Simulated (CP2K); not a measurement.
# C2H2F2 (vinylidene fluoride) at PBE0/aug-cc-pVDZ

Aim: the energy change on altering one bond length of C2H2F2 (vinylidene fluoride) at PBE0/aug-cc-pVDZ, from 2 runs. 

The results are computed with CP2K 2026.2.

**Experimental background.**

From NIST CCCBDB, for the gas: dipole moment 1.38 D.

How close the calculation comes is told below.

**1. The structure to begin with**

The species is C2H2F2 (6 atoms), meant as a singlet with charge 0. As SMILES, `C=C(F)F`. The shape is that of a PBE0-D4/def2-TZVP optimisation.

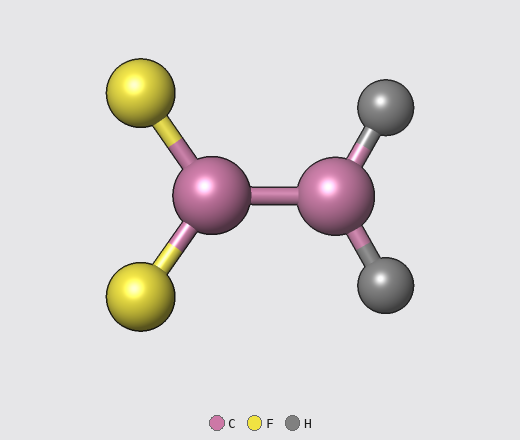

The structure, seen from a chosen angle (carbon pink, fluorine yellow, hydrogen grey).

**2. The energy at PBE0/aug-cc-pVDZ**

Input file job.inp:

```
&global
  project job
  run_type ENERGY
  print_level MEDIUM
&end

&force_eval
  method QUICKSTEP
  &dft
    basis_set_file_name ./aug_cc_pvdz.basis
    potential_file_name POTENTIAL
    charge 0
    multiplicity 1
    # Quickstep
    &qs
      method GAPW
      eps_default 1.0E-10
    &end
    # real-space grids
    &mgrid
      cutoff 280
      rel_cutoff 50
      ngrids 4
    &end
    # isolated system
    &poisson
      periodic NONE
      poisson_solver MULTIPOLE
    &end
    # SCF settings
    &scf
      scf_guess ATOMIC
      eps_scf 1.0E-07
      max_scf 100
      added_mos 10
      &diagonalization
        algorithm STANDARD
      &end
      &mixing
        method DIRECT_P_MIXING
        alpha 0.4
      &end
    &end
    # functional
    &xc
      &xc_functional
        &hyb_gga_xc_pbeh
        &end
      &end
      # exact exchange
      &hf
        fraction 0.25
        &screening
          eps_schwarz 1.0E-10
          screen_on_initial_p F
        &end
        &interaction_potential
          potential_type COULOMB
        &end
        &memory
          max_memory 1050
        &end
      &end
    &end
    # extra output
    &print
      &moments
        periodic F
        reference COM
        max_moment 1
      &end
      &mo ON
        energies T
        occupation_numbers T
        ndigits 6
        &each
          qs_scf 0
        &end
        add_last NUMERIC
      &end
      &lowdin ON
      &end
      &hirshfeld OFF
      &end
      &mo_molden ON
        ndigits 8
      &end
    &end
  &end
  &subsys
    # vacuum box
    &cell
      abc [angstrom] 10.3 11.3 11.7
      periodic NONE
    &end
    &coord
      C      4.977300     6.189650     5.246000
      C      5.198200     5.324050     6.210500
      F      4.638300     5.355050     7.398000
      F      6.012400     4.296550     6.133400
      H      5.487400     6.079250     4.302000
      H      4.287600     7.003450     5.406200
    &end
    &kind C
      basis_set aug-cc-pVDZ
      potential ALL
      lebedev_grid 194
      radial_grid 100
    &end
    &kind F
      basis_set aug-cc-pVDZ
      potential ALL
      lebedev_grid 194
      radial_grid 100
    &end
    &kind H
      basis_set aug-cc-pVDZ
      potential ALL
      lebedev_grid 194
      radial_grid 100
    &end
  &end
&end
```

Launch:

```bash
$ OMP_NUM_THREADS=1 cp2k.psmp job.inp > job.out
```

The program printed, cut to the lines that bear on the results:

```text
CP2K| version string:                                       CP2K version 2026.2
[...]
 GLOBAL| Method name                                                        CP2K
[...]
 GLOBAL| Run type                                                         ENERGY
[...]
 DFT| Spin restricted Kohn-Sham (RKS) calculation                            RKS
 DFT| Multiplicity                                                             1
[...]
 DFT| Charge                                                                   0
[...]
 FUNCTIONAL| HYB_GGA_XC_PBEH:
[...]
 QS| Method:                                                                GAPW
[...]
 QS| Density cutoff [a.u.]:                                                140.0
[...]
 QS| Relative density cutoff [a.u.]:                                        25.0
[...]
                             - Atoms:                                          6
[...]
                             - Spherical basis functions:                    110
[...]
 Number of electrons:                                                         32
[...]
     1 P_Mix/Diag. 0.40E+00    5.9     0.86048031      -277.5576924994 -2.78E+02
[...]
    16 DIIS/Diag.  0.86E-08    1.6     3.8299E-09      -276.8207427708 -1.14E-12
  *** SCF run converged in    16 steps ***
[...]
  Overlap energy of the core charge distribution:               0.00000931008690
  Self energy of the core charge distribution:               -270.17322052543756
  Core Hamiltonian energy:                                    -23.14568942736221
  Hartree energy:                                              64.38532718338938
  Exchange-correlation energy:                                 -8.69354141678726
  Hartree-Fock Exchange energy:                                -7.78509904069073
[...]
                     Mulliken Population Analysis
 #  Atom  Element  Kind  Atomic population                           Net charge
       1     C        1          5.666090                              0.333910
       2     C        1          4.824580                              1.175420
       3     F        2          9.425453                             -0.425453
       4     F        2          9.425373                             -0.425373
       5     H        3          1.329341                             -0.329341
       6     H        3          1.329164                             -0.329164
 # Total charge                             32.000000                 -0.000000
[...]
  Dipole moment [Debye]
    X= -0.2088237E+00 Y=  0.8165016E+00 Z= -0.9103847E+00  Total=      1.2405976
 ENERGY| Total FORCE_EVAL ( QS ) energy [hartree]           -276.820742770768277
[...]
```

Wall time 31 s (1 thread of Intel Xeon 6975P-C (Granite Rapids), shared host); peak memory 0.87 GiB.

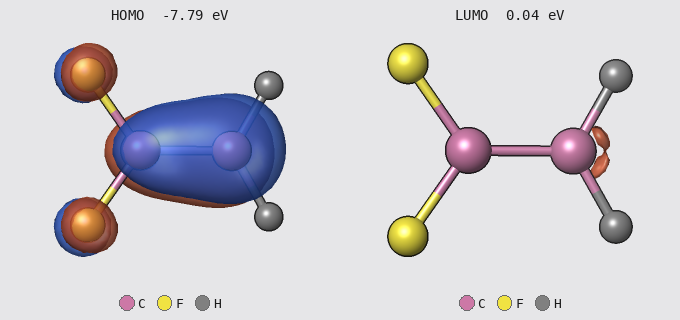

Frontier orbitals of this run, surfaces at ±0.2 Å^-3/2.

**3. The distorted shape at the same level**

Input file mol.inp:

```
&global
  project_name mol
  run_type ENERGY
  print_level MEDIUM
&end global
&force_eval
  method Quickstep
  &dft
    basis_set_file_name ./aug_cc_pvdz.basis
    potential_file_name POTENTIAL
    charge 0
    multiplicity 1
    &qs
      method GAPW
      eps_default 1.0E-10
    &end qs
    &mgrid
      cutoff 280
      rel_cutoff 50
      ngrids 4
    &end mgrid
    &poisson
      periodic NONE
      poisson_solver MULTIPOLE
    &end poisson
    &scf
      scf_guess ATOMIC
      eps_scf 1.0E-06
      max_scf 40
      &ot ON
        minimizer DIIS
        preconditioner FULL_ALL
      &end ot
      &outer_scf
        eps_scf 1.0E-06
        max_scf 10
      &end outer_scf
    &end scf
    &xc
      &xc_functional
        &hyb_gga_xc_pbeh
        &end hyb_gga_xc_pbeh
      &end xc_functional
      &hf
        fraction 0.25
        &screening
          eps_schwarz 1.0E-10
          screen_on_initial_p F
        &end screening
        &interaction_potential
          potential_type COULOMB
        &end interaction_potential
        &memory
          max_memory 1050
        &end memory
      &end hf
    &end xc
    &print
      &moments
        periodic F
        reference COM
        max_moment 1
      &end moments
      &mo_cubes
        nlumo 3
        nhomo -1
        write_cube F
      &end mo_cubes
      &lowdin ON
      &end lowdin
      &hirshfeld OFF
      &end hirshfeld
    &end print
  &end dft
  &subsys
    &cell
      abc [angstrom] 10.3 11.3 12.1
      periodic NONE
    &end cell
    &coord
      C      0.052064     0.461700    -0.900636
      C      0.272964    -0.403900     0.063864
      F     -0.454900    -0.363600     1.607600
      F      1.087164    -1.431400    -0.013236
      H      0.562164     0.351300    -1.844636
      H     -0.637636     1.275500    -0.740436
    &end coord
    &topology
      &center_coordinates
      &end center_coordinates
    &end topology
    &kind C
      basis_set aug-cc-pVDZ
      potential ALL
      lebedev_grid 194
      radial_grid 100
    &end kind
    &kind F
      basis_set aug-cc-pVDZ
      potential ALL
      lebedev_grid 194
      radial_grid 100
    &end kind
    &kind H
      basis_set aug-cc-pVDZ
      potential ALL
      lebedev_grid 194
      radial_grid 100
    &end kind
  &end subsys
&end force_eval
```

Launch:

```bash
$ OMP_NUM_THREADS=1 cp2k.psmp -i mol.inp -o mol.out
```

The program printed, cut to the lines that bear on the results:

```text
CP2K| version string:                                       CP2K version 2026.2
[...]
 GLOBAL| Method name                                                        CP2K
[...]
 GLOBAL| Run type                                                         ENERGY
[...]
 DFT| Spin restricted Kohn-Sham (RKS) calculation                            RKS
 DFT| Multiplicity                                                             1
[...]
 DFT| Charge                                                                   0
[...]
 FUNCTIONAL| HYB_GGA_XC_PBEH:
[...]
 QS| Method:                                                                GAPW
[...]
 QS| Density cutoff [a.u.]:                                                140.0
[...]
 QS| Relative density cutoff [a.u.]:                                        25.0
[...]
                             - Atoms:                                          6
[...]
                             - Spherical basis functions:                    110
[...]
 Number of electrons:                                                         32
[...]
     1 OT DIIS     0.15E+00    5.8     0.71922106      -243.9997640611 -2.44E+02
[...]
    13 OT DIIS     0.15E+00    1.6     0.00000066      -276.7633892763 -3.45E-10
  *** SCF run converged in    13 steps ***
[...]
  Overlap energy of the core charge distribution:               0.00000927417623
  Self energy of the core charge distribution:               -270.17322052543756
  Core Hamiltonian energy:                                    -23.68122938282727
  Hartree energy:                                              64.97907344191955
  Exchange-correlation energy:                                 -8.61176489943746
  Hartree-Fock Exchange energy:                                -7.73749512792667
[...]
  Dipole moment [Debye]
    X=  0.5055633E+00 Y=  0.9868447E+00 Z= -0.2769175E+01  Total=      2.9829163
[...]
 WARNING : did not converge in ot_eigensolver
 number of iterations          299  exceeded maximum
 current gradient / target gradient   1.7584004453364614E-004  /    1.0000000000000001E-005
[...]
 HOMO - LUMO gap [eV] :    7.055016
 ENERGY| Total FORCE_EVAL ( QS ) energy [hartree]           -276.763389276282624
[...]
```

Run time: 89 s. Hardware: 1 thread of Intel Xeon 6975P-C (Granite Rapids), shared host; peak memory 0.88 GiB.

**4. Outcome**

Level: PBE0/aug-cc-pVDZ.

| quantity | value |
| --- | --- |
| first shape: total energy | -276.82074 Eh |
| first shape: dipole moment | 1.24 D |
| first shape: HOMO energy | -7.79 eV |
| first shape: LUMO energy | 0.04 eV |
| first shape: HOMO–LUMO gap | 7.83 eV |
| distorted shape: total energy | -276.76339 Eh |
| distorted shape: dipole moment | 2.98 D |
| distorted shape: HOMO energy | -8.66 eV |
| distorted shape: LUMO energy | -1.60 eV |
| distorted shape: HOMO–LUMO gap | 7.06 eV |
| energy change with the C2–F3 bond stretched from 1.313 to 1.707 Å | 1.561 eV |

**Reading.** With the C2–F3 bond stretched from 1.313 to 1.707 Å the energy rises by 1.56 eV (36 kcal/mol). The first shape isn't relaxed at this level, so the change isn't measured from a minimum. The measured dipole moment is 1.38 D (NIST CCCBDB); the computed value is 0.14 D (10 %) too low.
